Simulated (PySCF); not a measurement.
**BLYP/def2-TZVP run of CH4O (methanol)**

What is the energy change on altering one bond length of CH4O (methanol) at BLYP/def2-TZVP? The job is set up through a Python script.

The results are computed with PySCF 2.14.0.

1 further run of the same task is left out (set aside as unsound or not needed).

**What was measured.**

NIST CCCBDB quotes, for the gas: dipole moment 1.7 D.

The results are compared with them further down.

### 1 Starting point

CH4O: 6 atoms, total charge 0, spin state singlet. SMILES: `CO`. The shape is that of a PBE0-D4/def2-TZVP optimisation.

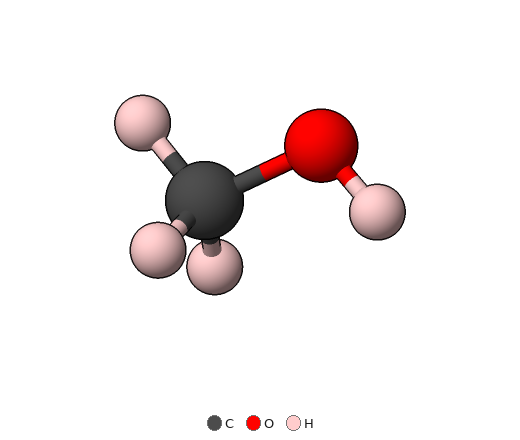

The structure, seen from a chosen angle (carbon dark grey, oxygen red, hydrogen pink).

### 2 The energy at BLYP/def2-TZVP

File start.xyz:

```xyz
6
CH4O
C     -0.088400    -0.207400    -0.275700
O     -0.165000     0.316500     1.030100
H     -0.864700    -0.968400    -0.360900
H      0.878800    -0.683600    -0.479200
H     -0.272700     0.554400    -1.043400
H      0.512100     0.988500     1.129100
```

File run.py:

```python
from pyscf import gto, dft

mol = gto.M(
    atom='start.xyz',
    basis='def2-tzvp',
    max_memory=1860,
    charge=0,
    verbose=3,
)

mf = dft.RKS(mol)
mf.xc = 'blyp'
mf.conv_tol = 1e-10
mf.grids.level = 5
mf.kernel()
if not mf.converged:
    mf = mf.newton().run(mf.mo_coeff, mf.mo_occ)

energy = mf.e_tot
print('E = %.10f Eh' % energy)
```

Run with:

```sh
$ OMP_NUM_THREADS=1 python run.py
```

The log of the run:

```text
converged SCF energy = -115.731727118404
E = -115.7317271184 Eh
```

It took 14 s on 1 thread of Intel Xeon at 2.70GHz, shared host; peak memory 0.41 GiB.

### 3 The distorted shape

File run.py:

```python
from pyscf import gto, dft

molecule = gto.Mole()
molecule.atom = '''
C     -0.291520    -0.408990    -0.305399
O     -0.368120     0.114910     1.000401
H     -1.067820    -1.169990    -0.390599
H      0.675680    -0.885190    -0.508899
H     -0.475820     0.352810    -1.073099
H      0.512100     0.988500     1.129100
'''
molecule.spin = 0
molecule.charge = 0
molecule.max_memory = 1860
molecule.verbose = 3
molecule.basis = 'def2-tzvp'
molecule.build()

mf = dft.RKS(molecule, xc='blyp')
mf.grids.level = 5
mf.conv_tol = 1e-10
mf.kernel()
if not mf.converged:
    mf = mf.newton().run(mf.mo_coeff, mf.mo_occ)

energy = mf.e_tot
print('E(%s) = %.9f' % ('BLYP', energy))
```

Run with:

```sh
$ OMP_NUM_THREADS=1 python run.py
```

The log of the run:

```text
converged SCF energy = -115.695788534997
E(BLYP) = -115.695788535
```

Wall time 19 s (1 thread of Intel Xeon at 2.70GHz, shared host); peak memory 0.41 GiB.

### 4 Results

At BLYP/def2-TZVP:

| quantity | value |
| --- | --- |
| first shape: total energy | -115.73173 Eh |
| first shape: dipole moment | 1.62 D |
| first shape: HOMO energy | -6.10 eV |
| first shape: LUMO energy | 0.14 eV |
| first shape: HOMO–LUMO gap | 6.24 eV |
| distorted shape: total energy | -115.69579 Eh |
| distorted shape: dipole moment | 1.65 D |
| distorted shape: HOMO energy | -5.92 eV |
| distorted shape: LUMO energy | -1.56 eV |
| distorted shape: HOMO–LUMO gap | 4.36 eV |
| energy change with the O2–H6 bond stretched from 0.959 to 1.247 Å | 0.978 eV |

What this shows: With the O2–H6 bond stretched from 0.959 to 1.247 Å the energy rises by 0.98 eV (22.6 kcal/mol). The first shape isn't relaxed at this level, so the change isn't measured from a minimum. The measured dipole moment is 1.70 D (NIST CCCBDB); the computed value is 0.08 D (5 %) too low.
